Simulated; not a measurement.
# PH4 (doublet): trial inputs and their diagnosis at distance P1–H2 = 2.054 Å

2 inputs are run for PH4 (doublet) as typed; the log has to tell whether the result can be used and what must change.

The runs use an electronic-structure code, Gaussian basis; the settings change from run to run.

15 further runs of the same task are left out: 11 that didn't finish, 4 set aside as unsound or not needed.

### 1 The system

The geometry derives from a PBE0/def2-TZVP stationary point (not a proven minimum). One bond is set to the value named and the two fragments are kept rigid.

5 atoms, charge 0, spin multiplicity 2.

Atoms are counted from 1 here; the program's logs count them from 0.

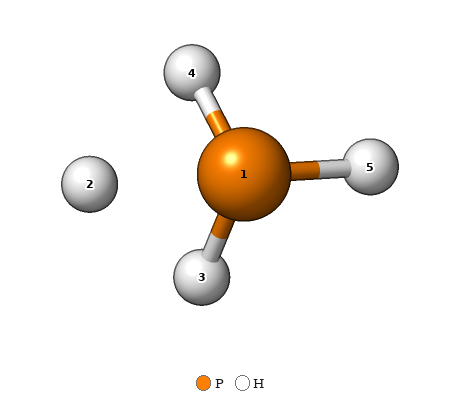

The structure; phosphorus orange, hydrogen white; atoms are numbered from 1 in the order of the file.

### 2 Input 1

Input file in.yaml:

```yaml
crystal:
  periodic: [false, false, false]
  atoms:
    - {symbol: P, position_ang: [0.044451, 0.000000, 0.015357]}
    - {symbol: H, position_ang: [0.201229, 0.000000, -2.032651]}
    - {symbol: H, position_ang: [-0.863806, 1.078238, 0.015357]}
    - {symbol: H, position_ang: [-0.863806, -1.078238, 0.015357]}
    - {symbol: H, position_ang: [0.160401, 0.000000, 1.530025]}
basis:
  gaussian: {orbitals: def2-SVP, point_charges: [{charge: -1.00, position_ang: [2.748, 0.123, -0.988]}]}
magnetization: {spin_polarized: false, initial_magnetization: 1}
correlation: {method: ccsd_t, frozen_orbitals: {P: 20}}
```

Launch:

```bash
$ dft run in.yaml --threads 1 --pin off --events-out ev --progress --plain --max-ram 2393MiB
```

Standard output:

```text
Functional definition: HF
  name "HF"
  cite "Fock, Z. Phys. 61, 126 (1930) doi:10.1007/BF01340294"
  parent pbe
  exchange = exact_x
  correlation = 0
Error: "frozen_orbitals" has no count for H
```

Run time: 0.06 s. Hardware: 1 thread of Intel Xeon Platinum 8259CL at 2.50GHz, shared host.

What is wrong: The run was refused. The frozen-orbital counts are incomplete or too large. Fix: leave frozen_orbitals out, or give each element a count that its core has.

### 3 Input 2

Input file in.yaml:

```yaml
crystal:
  periodic: [false, false, false]
  atoms:
    - {symbol: P, position_ang: [0.044451, 0.000000, 0.015357]}
    - {symbol: H, position_ang: [0.201229, 0.000000, -2.032651]}
    - {symbol: H, position_ang: [-0.863806, 1.078238, 0.015357]}
    - {symbol: H, position_ang: [-0.863806, -1.078238, 0.015357]}
    - {symbol: H, position_ang: [0.160401, 0.000000, 1.530025]}
basis:
  gaussian: {orbitals: 6-31G}
magnetization: {spin_polarized: false, initial_magnetization: 1}
correlation: {method: fic_mrcisd_q, electrons: outside_noble_gas, active_space: {window: {electrons: 3, orbitals: 3}, states: [{multiplicity: 2, irrep: 12, weights: [1]}]}}
scf: {lower_state_search: off}
```

Launched as before.

Standard output:

```text
Functional definition: HF
  name "HF"
  cite "Fock, Z. Phys. 61, 126 (1930) doi:10.1007/BF01340294"
  parent pbe
  exchange = exact_x
  correlation = 0
these checks for a lower state are left out or cut short: stability, starts, cluster_reference, orbital_swaps, neighbouring_geometries, increment
the irreps are read with x along [1.000, 0.000, 0.000], y along [-0.000, 0.000, 1.000] and z along [-0.000, -1.000, 0.000] of the geometry given
449 factors; integrals over basis functions are off by at most 1.7e-7 eV
mean field evaluation 1: about -9329.2365 eV, gradient 8.6e0 eV
mean field evaluation 2: about -9329.2395 eV, gradient 8.6e0 eV
mean field evaluation 4: about -9330.0012 eV, gradient 1.4e0 eV
mean field evaluation 8: about -9330.0779 eV, gradient 7.0e-4 eV
mean field -9330.07760740 eV, -342.8740279183 hartree, gradient 1.6e-6 eV, S^2 0.750000; 0 other end points of the search recorded, 0 dependent functions left out
reference -9330.07760740 eV, -342.8740279183 hartree; 10, 9 occupied and 11, 12 virtual orbitals, 449 factors
Error: the irrep 12 is not accepted for these orbitals, which take A', A'', or 1 to 2
```

Run time: 0.33 s. Hardware: 1 thread of Intel Xeon Platinum 8259CL at 2.50GHz, shared host.

What is wrong: The run stopped with an error. The symmetry label isn't in the molecule's group. Fix: name an irrep that the log lists.

### 4 How the runs ended

```tsv
input	level	ended	cause	time
1	CCSD(T) on ROHF/def2-SVP	refused	the frozen-orbital counts are incomplete or too large	0.06 s
2	MRCISD+Q(3,3)/6-31G	stopped by an error	the symmetry label isn't in the molecule's group	0.33 s
```

1 refused, 1 stopped by an error.
